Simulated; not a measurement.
**WNH2+ (septet): inputs that go wrong**

2 inputs are run for WNH2+ (septet) as typed; the log has to tell whether the result can be used and what must change.

Program: an electronic-structure code, Gaussian basis. Level of theory: the settings change from run to run. These are calculated values, not measurements.

20 further runs of the same task are left out: 7 for a known fault of the program, 3 that didn't finish, 10 set aside as unsound or not needed.

## 1. The system

The geometry is a PBE0/def2-TZVP stationary point (not a proven minimum) of the parent state, kept for this charge and spin. No spin-orbit coupling is included. Elements past krypton take def2 core potentials.

4 atoms, charge 1, spin multiplicity 7.

Atoms are counted from 1 here; the program's logs count them from 0.

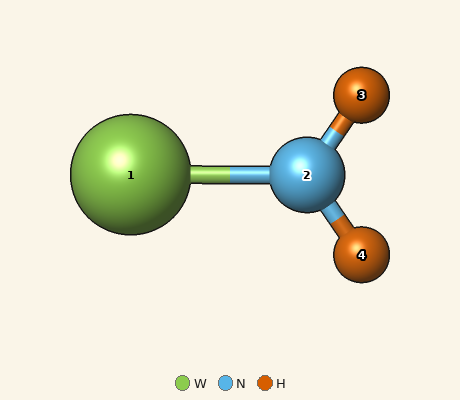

The geometry (tungsten green, nitrogen blue, hydrogen orange); atoms are numbered from 1 in the order of the file.

## 2. Attempt 1

File in.yaml:

```yaml
crystal:
  periodic: [false, false, false]
  atoms:
    - {symbol: W, position_ang: [0.050000, 0.300000, -1.402344]}
    - {symbol: N, position_ang: [0.000000, 0.000000, -1.702344]}
    - {symbol: H, position_ang: [0.000000, 0.842554, -2.276045]}
    - {symbol: H, position_ang: [0.000000, -0.842554, -2.276045]}
basis:
  gaussian: {orbitals: def2-SVP}
total_charge: 1
magnetization: {spin_polarized: true, initial_magnetization: 6}
hamiltonian: {pseudopotentials: {relativity: scalar}}
correlation: {method: bccd, electrons: outside_noble_gas}
accuracy: high
scf: {omitted_lower_state_checks: [cluster_reference]}
```

The run is started by

```bash
> dft run in.yaml --threads 1 --pin off --events-out ev --progress --plain --max-ram 2393MiB
```

What it wrote, shortened:

```text
Functional definition: HF
  name "HF"
  cite "Fock, Z. Phys. 61, 126 (1930) doi:10.1007/BF01340294"
  parent pbe
[...]
1141 factors; integrals over basis functions are off by at most 3.1e-9 eV
[...]
mean field -2052.46103129 eV, -75.4265516918 hartree, gradient 5.1e-8 eV, S^2 12.005236; 0 other end points of the search recorded, 0 dependent functions left out
5 core orbitals not correlated: weight in the atoms' cores, before any rotation towards them, 0.805 or more for the frozen orbitals, at most 0.158 for the correlated occupied ones
reference -2052.46103129 eV, -75.4265516918 hartree; 9, 3 occupied and 42, 48 virtual orbitals, 1141 factors
second order -4.67952333 eV of doubles, -0.00000000 eV of singles
cycle   1  -4.62977037 eV  change    5.0e-2 eV  update   3.4e-2
[...]
cycle  18  -4.69622853 eV  change   4.3e-10 eV  update  4.1e-10
Total energy: -2057.15725982 eV, -75.5991349071 hartree
Relativity: scalar
Checks for a lower state left out: cluster_reference
```

Wall time 5.5 s (1 thread of Arm Neoverse V1, shared host); peak memory 0.36 GiB.

What is wrong: The run converged, which proves nothing about the input. One atom lies on top of another. The shortest distance is 0.43 Å, against 1.02 Å in the geometry of step 1. Its energy belongs to another geometry. Cure: restore its position.

## 3. Attempt 2

File in.yaml:

```yaml
crystal:
  periodic: [false, false, false]
  atoms:
    - {symbol: W, position_ang: [0.000000, 0.000000, 0.154659]}
    - {symbol: N, position_ang: [0.000000, 0.000000, -1.702344]}
    - {symbol: H, position_ang: [0.000000, 0.842554, -2.276045]}
    - {symbol: H, position_ang: [0.000000, -0.842554, -2.276045]}
basis:
  gaussian: {orbitals: def2-SVP}
total_charge: 1
magnetization: {spin_polarized: true, initial_magnetization: 14}
correlation: {method: ccsd, electrons: outside_noble_gas}
output: {forces: true}
```

Launched as before.

What it wrote, shortened:

```text
Functional definition: HF
  name "HF"
  cite "Fock, Z. Phys. 61, 126 (1930) doi:10.1007/BF01340294"
  parent pbe
[...]
565 factors; integrals over basis functions are off by at most 1.1e-3 eV
[...]
mean field -3224.51468105 eV, -118.4987288740 hartree, gradient 1.2e-8 eV, S^2 56.001817; 24 other end points of the search recorded, 0 dependent functions left out
determinant -3224.51468105 eV, -118.4987288740 hartree, with singles and doubles -3229.52500939 eV, -118.6828550445 hartree
determinant -3224.46138056 eV, -118.4967701173 hartree, with singles and doubles -3229.49383667 eV, -118.6817094681 hartree
determinant -3224.21245785 eV, -118.4876223762 hartree, with singles and doubles -3229.23274941 eV, -118.6721146883 hartree
determinant -3224.17941466 eV, -118.4864080615 hartree, with singles and doubles -3229.22331040 eV, -118.6717678109 hartree
[...]
determinant -3224.21245785 eV, -118.4876223762 hartree, with singles and doubles -3229.23513437 eV, -118.6722023337 hartree
determinant -3224.17941466 eV, -118.4864080615 hartree, with singles and doubles -3229.22574303 eV, -118.6718572084 hartree
reference -3224.51468105 eV, -118.4987288740 hartree; 18, 4 occupied and 38, 52 virtual orbitals, 565 factors
second order -4.67960393 eV of doubles, -0.00000000 eV of singles
cycle   1  -5.01368240 eV  change   -2.9e-7 eV  update   4.5e-6
[...]
cycle   8  -5.01368197 eV  change   -1.2e-9 eV  update   1.3e-8
[...]
Total energy: -3229.52836302 eV, -118.6829782880 hartree
Atom 0 at     0.000000     0.000000     0.154659 Å, force     0.000000    -0.000000    22.454494 eV/Å
Atom 1 at     0.000000     0.000000    -1.702344 Å, force    -0.000000    -0.000000    11.984989 eV/Å
Atom 2 at     0.000000     0.842554    -2.276045 Å, force    -0.000000    24.818043   -17.219741 eV/Å
Atom 3 at     0.000000    -0.842554    -2.276045 Å, force    -0.000000   -24.818043   -17.219741 eV/Å
Dipole moment:    -0.000000     0.000000    -1.182631 e Å
```

Wall time 70 s (1 thread of Arm Neoverse V1, shared host); peak memory 0.27 GiB.

Diagnosis: The run converged, which proves nothing about the input. Far too many unpaired electrons are asked for. Its energy belongs to the state of multiplicity 15, not to the septet that was meant. Cure: set initial_magnetization to that of the wanted state.

## 4. Summary

| attempt | level | ended | cause | time |
| --- | --- | --- | --- | --- |
| 1 | BCCD on UHF/def2-SVP | converged | one atom lies on top of another | 5.5 s |
| 2 | CCSD on UHF/def2-SVP | converged | far too many unpaired electrons are asked for | 70 s |

2 converged. The input that converges on a wrong geometry or spin is the dangerous one: no error points at it, so geometry and ⟨S²⟩ have to be checked.
